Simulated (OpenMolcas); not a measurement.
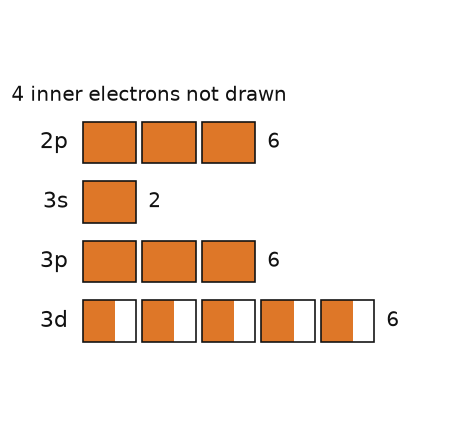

Fig. 1: The outer shells of the leading configuration of the lowest level: a box for each of the 2l + 1 orbitals, shaded by the share of the shell that is filled, with the electron count at the right.

## Co³⁺: multiconfigurational calculation (part 1 of 2)

System: Co³⁺, among 4 point charges of −1.5 e at 1.73 Å, tetrahedron (Td), whose field is part of the energies.
Method: state-averaged CASSCF, active space 6 electrons in the shell 3d, basis ANO-RCC-VDZP, DKH2 scalar Hamiltonian, spin-orbit coupling by RASSI with atomic mean-field integrals (OpenMolcas).

Input file:
```
&GATEWAY
Coord
1

Co 0.0 0.0 0.0
Basis=ANO-RCC-VDZP
Group=NoSym
NoMove
AngMom=0.0 0.0 0.0
AMFI
XField
4 Angstrom 0
0.998816 0.998816 0.998816 -1.500000
0.998816 -0.998816 -0.998816 -1.500000
-0.998816 0.998816 -0.998816 -1.500000
-0.998816 -0.998816 0.998816 -1.500000
&SEWARD
&RASSCF
FileOrb=start.orb
Symmetry=1
Spin=5
nActEl=6 0 0
Inactive=9
Ras2=5
CIRoot=5 5 1
SDav=5
CIMx=300
Iter=120 100
PrWF=0.3
OrbListing=Nothing
MaxOrb=0
>>> COPY $Project.JobIph JOB001
&RASSCF
FileOrb=start.orb
Symmetry=1
Spin=3
nActEl=6 0 0
Inactive=9
Ras2=5
CIRoot=45 45 1
SDav=45
CIMx=300
Iter=120 100
PrWF=0.3
OrbListing=Nothing
MaxOrb=0
>>> COPY $Project.JobIph JOB002
&RASSCF
FileOrb=start.orb
Symmetry=1
Spin=1
nActEl=6 0 0
Inactive=9
Ras2=5
CIRoot=50 50 1
SDav=50
CIMx=300
Iter=120 100
PrWF=0.3
OrbListing=Nothing
MaxOrb=0
>>> COPY $Project.JobIph JOB003
&RASSI
NrOfJobIphs=3 5 45 50
1 2 3 4 5
1 2 3 4 5 6 7 8 9 10 11 12 13 14 15 16 17 18 19 20 21 22 23 24 25 26 27
28 29 30 31 32 33 34 35 36 37 38 39 40 41 42 43 44 45
1 2 3 4 5 6 7 8 9 10 11 12 13 14 15 16 17 18 19 20 21 22 23 24 25 26 27
28 29 30 31 32 33 34 35 36 37 38 39 40 41 42 43 44 45 46 47 48 49 50
IphNames
JOB001
JOB002
JOB003
EJob
SpinOrbit
DIPRint=1.0
SOCoupling=1000.0
Subsets=2
Property=9
'ANGMOM' 1 'ANGMOM' 2 'ANGMOM' 3 'MLTPL  1' 1 'MLTPL  1' 2 'MLTPL  1' 3
'AMFI' 1 'AMFI' 2 'AMFI' 3
SOProperty=3
'ANGMOM' 1 'ANGMOM' 2 'ANGMOM' 3
```

The file start.orb holds starting orbitals from an earlier step. A driver script formed the levels outside the program, from RASSI's spin-orbit matrix and the active-space energies, averaged over the components of each term or state.

Command:
```bash
OMP_NUM_THREADS=1 MOLCAS_MEM=1689 MOLCAS_PROJECT=a pymolcas a.inp > a.log  # once for each step of the input, in one work folder
```

Log (extracts):
```
--- SEWARD ---
Basis set label: CO.ANO-RCC...5S4P2D1F.

      Electronic valence basis set:
      ------------------
      Associated Effective Charge  27.000000 au
      Associated Actual Charge     27.000000 au
      Nuclear Model: Point charge

      Shell  nPrim  nBasis  Cartesian Spherical Contaminant
         s      21       5        X
         p      15       4        X
         d      10       2                 X
         f       6       1                 X
                  Relativistic Douglas-Kroll-Hess integrals:
                    - DKH order of Hamiltonian: 2
                    - DKH order of Properties : 0
                  Atomic mean-field integrals
--- RASSCF ---
Wave function specifications:
      -----------------------------

      Number of closed shell electrons          18
      Number of electrons in active shells       6
      Max number of holes in RAS1 space          0
      Max nr of electrons in RAS3 space          0
      Number of inactive orbitals                9
      Number of active orbitals                  5
      Number of secondary orbitals              20
      Spin quantum number                      2.0
      State symmetry                             1
Orbital specifications:
      -----------------------

      Symmetry species                           1
                                                 a
      Frozen orbitals                            0
      Inactive orbitals                          9
      Active orbitals                            5
      RAS1 orbitals                              0
      RAS2 orbitals                              5
      RAS3 orbitals                              0
      Secondary orbitals                        20
      Deleted orbitals                           0
      Number of basis functions                 34
      Number of CSFs                             5
      Number of root(s) required                 5
      Iter CI   SX   CI       RASSCF       Energy    max ROT     max BLB   max BLB  Level Ln srch  Step   QN
          iter iter root      energy       change     param      element    value   shift minimum  type update
 Nr of preliminary CI iterations:   1
      Total energies have been shifted. Add                -1000.00 au
        1   1    7    0  -395.02678914    0.00E+00  -1.70E-01*  11  24 1  4.77E-01*  0.00   0.00    SX    NO
        2   1    7    0  -395.30046306   -2.74E-01*  6.56E-02    9  22 1  3.51E-01*  0.29   0.00    SX    NO
        3   1    7    0  -395.34415664   -4.37E-02*  4.18E-02    9  22 1 -1.32E-01*  0.05   0.00    SX    NO
        4   1    7    0  -395.35228595   -8.13E-03*  2.65E-02    8  21 1  9.32E-02*  0.18   0.00    SX    NO
        5   1    7    0  -395.35636596   -4.08E-03* -9.81E-03    9  22 1 -5.73E-02*  0.10   0.62    QN   YES
        6   1    6    0  -395.35875364   -2.39E-03* -1.43E-04    9  22 1 -1.56E-03*  0.13   1.02    QN   YES
        7   1    4    0  -395.35875478   -1.15E-06* -2.37E-05    8  21 1 -8.47E-05   0.13   1.05    QN   YES
        8   1    4    0  -395.35875480   -1.17E-08* -5.41E-06   10  22 1 -1.21E-05   0.13   1.19    QN   YES
        9   1    3    0  -395.35875480   -4.60E-10   4.05E-07    9  22 1  2.09E-06   0.13   1.03    QN   YES
      Convergence after  9 iterations
       10   1    3    0  -395.35875480   -2.96E-12   4.05E-07    9  22 1  2.75E-07   0.13   1.03    QN   YES
      Natural orbitals and occupation numbers for root  1
      sym 1:   1.000000   1.000000   2.000000   1.000000   1.000000
      Natural orbitals and occupation numbers for root  2
      sym 1:   1.000000   1.000000   1.000000   1.000000   2.000000
      Natural orbitals and occupation numbers for root  3
      sym 1:   1.000000   2.000000   1.000000   1.000000   1.000000
::    RASSCF root number  1 Total energy:  -1395.36439452
::    RASSCF root number  2 Total energy:  -1395.36439452
::    RASSCF root number  3 Total energy:  -1395.35499498
::    RASSCF root number  4 Total energy:  -1395.35499498
::    RASSCF root number  5 Total energy:  -1395.35499498
--- RASSCF ---
Wave function specifications:
      -----------------------------

      Number of closed shell electrons          18
      Number of electrons in active shells       6
      Max number of holes in RAS1 space          0
      Max nr of electrons in RAS3 space          0
      Number of inactive orbitals                9
      Number of active orbitals                  5
      Number of secondary orbitals              20
      Spin quantum number                      1.0
      State symmetry                             1
Orbital specifications:
      -----------------------

      Symmetry species                           1
                                                 a
      Frozen orbitals                            0
      Inactive orbitals                          9
      Active orbitals                            5
      RAS1 orbitals                              0
      RAS2 orbitals                              5
      RAS3 orbitals                              0
      Secondary orbitals                        20
      Deleted orbitals                           0
      Number of basis functions                 34
      Number of CSFs                            45
      Number of root(s) required                45
      Iter CI   SX   CI       RASSCF       Energy    max ROT     max BLB   max BLB  Level Ln srch  Step   QN
          iter iter root      energy       change     param      element    value   shift minimum  type update
 Nr of preliminary CI iterations:   1
      Total energies have been shifted. Add                -1000.00 au
        1   1    6    0  -395.18014681    0.00E+00   9.90E-03   13  26 1 -2.14E-02*  0.13   0.00    SX    NO
        2   1    6    0  -395.18076738   -6.21E-04* -4.26E-03    7  20 1 -2.06E-02*  0.10   0.00    SX    NO
        3   1    6    0  -395.18089081   -1.23E-04* -3.21E-03    7  20 1  1.02E-02*  0.12   0.00    SX    NO
        4   1    6    0  -395.18094207   -5.13E-05* -2.05E-03    7  20 1 -7.28E-03*  0.11   0.00    SX    NO
        5   1    6    0  -395.18096377   -2.17E-05* -8.19E-04    7  20 1  4.71E-03*  0.11   0.60    QN   YES
        6   1    4    0  -395.18098078   -1.70E-05*  6.50E-06   13  26 1 -2.08E-05   0.11   1.01    QN   YES
        7   1    3    0  -395.18098078   -7.43E-10   3.70E-07    7  20 1 -2.47E-06   0.11   1.03    QN   YES
      Convergence after  7 iterations
        8   1    3    0  -395.18098078   -5.00E-12   3.70E-07    7  20 1 -4.38E-07   0.11   1.03    QN   YES
      Natural orbitals and occupation numbers for root  1
      sym 1:   0.589782   1.011141   1.651090   1.006511   1.741476
      Natural orbitals and occupation numbers for root  2
      sym 1:   0.590063   1.006162   1.646342   1.011640   1.745793
      Natural orbitals and occupation numbers for root  3
      sym 1:   1.008806   0.591989   1.766649   1.009615   1.622941
::    RASSCF root number  1 Total energy:  -1395.24959905
::    RASSCF root number  2 Total energy:  -1395.24959905
::    RASSCF root number  3 Total energy:  -1395.24959905
::    RASSCF root number  4 Total energy:  -1395.24667380
::    RASSCF root number  5 Total energy:  -1395.24667380
::    RASSCF root number  6 Total energy:  -1395.24172024
::    RASSCF root number  7 Total energy:  -1395.24172024
::    RASSCF root number  8 Total energy:  -1395.24172024
::    RASSCF root number  9 Total energy:  -1395.24025059
::    RASSCF root number 10 Total energy:  -1395.24025059
::    RASSCF root number 11 Total energy:  -1395.24025059
::    RASSCF root number 12 Total energy:  -1395.23167274
::    RASSCF root number 13 Total energy:  -1395.23167274
::    RASSCF root number 14 Total energy:  -1395.23167274
::    RASSCF root number 15 Total energy:  -1395.22862368
::    RASSCF root number 16 Total energy:  -1395.22565014
::    RASSCF root number 17 Total energy:  -1395.22565014
::    RASSCF root number 18 Total energy:  -1395.22565014
::    RASSCF root number 19 Total energy:  -1395.21950991
::    RASSCF root number 20 Total energy:  -1395.21950991
::    RASSCF root number 21 Total energy:  -1395.21950991
::    RASSCF root number 22 Total energy:  -1395.21718728
::    RASSCF root number 23 Total energy:  -1395.21336715
::    RASSCF root number 24 Total energy:  -1395.21336715
::    RASSCF root number 25 Total energy:  -1395.21336715
::    RASSCF root number 26 Total energy:  -1395.21318169
::    RASSCF root number 27 Total energy:  -1395.21318169
::    RASSCF root number 28 Total energy:  -1395.20746048
::    RASSCF root number 29 Total energy:  -1395.20746048
::    RASSCF root number 30 Total energy:  -1395.20746048
--- RASSCF ---
Wave function specifications:
      -----------------------------

      Number of closed shell electrons          18
      Number of electrons in active shells       6
      Max number of holes in RAS1 space          0
      Max nr of electrons in RAS3 space          0
      Number of inactive orbitals                9
      Number of active orbitals                  5
      Number of secondary orbitals              20
      Spin quantum number                      0.0
      State symmetry                             1
Orbital specifications:
      -----------------------

      Symmetry species                           1
                                                 a
      Frozen orbitals                            0
      Inactive orbitals                          9
      Active orbitals                            5
      RAS1 orbitals                              0
      RAS2 orbitals                              5
      RAS3 orbitals                              0
      Secondary orbitals                        20
      Deleted orbitals                           0
      Number of basis functions                 34
      Number of CSFs                            50
      Number of root(s) required                50
      Iter CI   SX   CI       RASSCF       Energy    max ROT     max BLB   max BLB  Level Ln srch  Step   QN
          iter iter root      energy       change     param      element    value   shift minimum  type update
 Nr of preliminary CI iterations:   1
      Total energies have been shifted. Add                -1000.00 au
        1   1    5    0  -395.09251013    0.00E+00  -4.94E-03   10  23 1 -1.07E-02*  0.11   0.00    SX    NO
        2   1    6    0  -395.09266210   -1.52E-04* -2.19E-03    7  20 1 -1.04E-02*  0.10   0.00    SX    NO
        3   1    6    0  -395.09269372   -3.16E-05* -1.66E-03    7  20 1  5.26E-03*  0.11   0.00    SX    NO
        4   1    6    0  -395.09270710   -1.34E-05* -1.07E-03    7  20 1 -3.80E-03*  0.10   0.00    SX    NO
        5   1    6    0  -395.09271299   -5.89E-06* -4.31E-04    7  20 1  2.50E-03*  0.11   0.60    LS   YES
        6   1    4    0  -395.09271781   -4.82E-06*  4.53E-06    7  20 1 -2.54E-05   0.10   1.00    QN   YES
        7   1    3    0  -395.09271781   -7.06E-10   7.93E-07    7  20 1 -5.24E-06   0.10   1.21    QN   YES
      Convergence after  7 iterations
        8   1    3    0  -395.09271781   -2.36E-11   7.93E-07    7  24 1  9.49E-08   0.10   1.21    QN   YES
      Natural orbitals and occupation numbers for root  1
      sym 1:   1.101790   0.889549   0.679102   1.605029   1.724530
      Natural orbitals and occupation numbers for root  2
      sym 1:   0.678504   0.890745   1.101192   1.724530   1.605029
      Natural orbitals and occupation numbers for root  3
      sym 1:   0.970068   1.033879   0.635351   1.417681   1.943021
::    RASSCF root number  1 Total energy:  -1395.19211811
::    RASSCF root number  2 Total energy:  -1395.19211811
::    RASSCF root number  3 Total energy:  -1395.19157974
::    RASSCF root number  4 Total energy:  -1395.19157974
::    RASSCF root number  5 Total energy:  -1395.19157974
::    RASSCF root number  6 Total energy:  -1395.18854994
::    RASSCF root number  7 Total energy:  -1395.18436789
::    RASSCF root number  8 Total energy:  -1395.18436789
::    RASSCF root number  9 Total energy:  -1395.18436789
::    RASSCF root number 10 Total energy:  -1395.18408337
::    RASSCF root number 11 Total energy:  -1395.18374346
::    RASSCF root number 12 Total energy:  -1395.18374346
::    RASSCF root number 13 Total energy:  -1395.18374346
::    RASSCF root number 14 Total energy:  -1395.17928385
::    RASSCF root number 15 Total energy:  -1395.17928385
::    RASSCF root number 16 Total energy:  -1395.17928385
::    RASSCF root number 17 Total energy:  -1395.17401624
::    RASSCF root number 18 Total energy:  -1395.17401624
::    RASSCF root number 19 Total energy:  -1395.16896564
::    RASSCF root number 20 Total energy:  -1395.16896564
::    RASSCF root number 21 Total energy:  -1395.16896564
::    RASSCF root number 22 Total energy:  -1395.16599855
::    RASSCF root number 23 Total energy:  -1395.14308513
::    RASSCF root number 24 Total energy:  -1395.13568381
::    RASSCF root number 25 Total energy:  -1395.13568381
::    RASSCF root number 26 Total energy:  -1395.12663585
::    RASSCF root number 27 Total energy:  -1395.12663585
::    RASSCF root number 28 Total energy:  -1395.12663585
::    RASSCF root number 29 Total energy:  -1395.09475879
::    RASSCF root number 30 Total energy:  -1395.09475879
```

(Continued in part 2.) Outcome of the run: converged.

Time and hardware: the OpenMolcas run behind this took 20 s (wall time) on one thread of Arm Neoverse V2. The host was shared with other jobs, which can slow a run.
